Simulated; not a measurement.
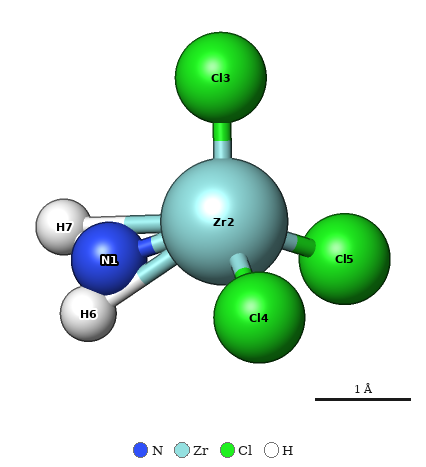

Fig. 1: The input geometry (ball-and-stick view, seen at a tilt; atoms are numbered from 1 in the order of the input). Sticks mark near contacts. Bond lengths as drawn: Cl–Zr 1.51 to 1.64 Å, H–N 0.61 to 0.73 Å, H–Zr 1.80 to 1.92 Å and N–Zr 1.37 Å.

**ZrNH2Cl3: single-point calculation**

- system: ZrNH2Cl3
- method: RKS BLYP/cc-pVTZ-DK

Some settings of this run were made unusual or wrong on purpose. The geometry was changed on purpose from one at this level: PBE0-D4/def2-TZVP. Figures and captions count atoms from 1; the log counts them from 0 in places.

## Input
```yaml
crystal:
  periodic: [false, false, false]
  atoms:
    - {symbol: N, position_ang: [-0.363495, 0.463963, 0.680942]}
    - {symbol: Zr, position_ang: [0.168479, -0.332289, -0.295825]}
    - {symbol: Cl, position_ang: [1.377684, -1.010414, 0.313310]}
    - {symbol: Cl, position_ang: [-1.091779, -1.058517, -1.050758]}
    - {symbol: Cl, position_ang: [0.723491, 0.497955, -1.595468]}
    - {symbol: H, position_ang: [-0.896191, 0.751760, 0.670044]}
    - {symbol: H, position_ang: [-0.051376, 0.771068, 1.264474]}
basis:
  gaussian: {orbitals: cc-pVTZ-DK}
hamiltonian: {xc: {name: BLYP}}
output: {forces: true}
```

Command:
```bash
dft run in.yaml --threads 4 --pin off --events-out ev --progress --plain --max-ram 10444MiB
```

## Log
```
Functional definition: BLYP
  name "BLYP"
  cite "Becke, Phys. Rev. A 38, 3098 (1988) doi:10.1103/PhysRevA.38.3098"
  cite "Lee, Yang & Parr, Phys. Rev. B 37, 785 (1988) doi:10.1103/PhysRevB.37.785"
  parameter beta = 0.0042
  parameter a = 0.04918
  parameter b = 0.132
  parameter c = 0.2533
  parameter d = 0.349
  exchange = b88_x(beta = beta)
  correlation = lyp_c(a = a, b = b, c = c, d = d)
1672 factors; their error is unknown
mean field evaluation 1: about -137015.0000 eV, gradient 1.8e2 eV
mean field evaluation 2: about -136531.0464 eV, gradient 4.4e2 eV
mean field evaluation 4: about -137064.1942 eV, gradient 4.2e1 eV
mean field evaluation 8: about -137067.1253 eV, gradient 7.9e-1 eV
mean field evaluation 16: about -137067.0889 eV, gradient 9.2e-4 eV
mean field -137067.08889129 eV, -5037.1226093453 hartree, gradient 3.0e-5 eV, S^2 0.000000; 0 other end points of the search recorded, 0 dependent functions left out
the calculation of the forces begins
reference -137067.08923859 eV, -5037.1226221081 hartree; 50, 50 occupied and 187, 187 virtual orbitals, 1672 factors
Total energy: -137067.08923859 eV, -5037.1226221081 hartree
Relativity: scalar
Atom 0 at    -0.363495     0.463963     0.680942 Å, force    34.463125   -15.757935    15.643950 eV/Å
Atom 1 at     0.168479    -0.332289    -0.295825 Å, force   -16.719967    -3.401506   -12.630069 eV/Å
Atom 2 at     1.377684    -1.010414     0.313310 Å, force    58.614107   -34.294947    29.925935 eV/Å
Atom 3 at    -1.091779    -1.058517    -1.050758 Å, force   -37.103195   -23.211913   -20.676946 eV/Å
Atom 4 at     0.723491     0.497955    -1.595468 Å, force    17.013187    26.175814   -37.053909 eV/Å
Atom 5 at    -0.896191     0.751760     0.670044 Å, force   -71.588772    37.321796    -2.508916 eV/Å
Atom 6 at    -0.051376     0.771068     1.264474 Å, force    15.321515    13.168690    27.299955 eV/Å
Dipole moment:    -0.182173     0.335437     0.568570 e Å
```

## Outcome

- outcome: converged
- total energy: −137067.0892 eV
- SCF solution under orbital rotations: stable
- largest force (length of the vector): 80.772 eV/Å
- dipole moment: 3.29 D
- hardware: 4 threads of Intel Xeon @ 2.50GHz, 180 GiB of memory available, shared host
- wall time: 17 s (CPU time 41 s)
- peak memory: 0.5 GiB

## What went wrong

The input was spoiled on purpose: squeeze. The run converged all the same; its numbers are those of the faulty input and shouldn't be used.
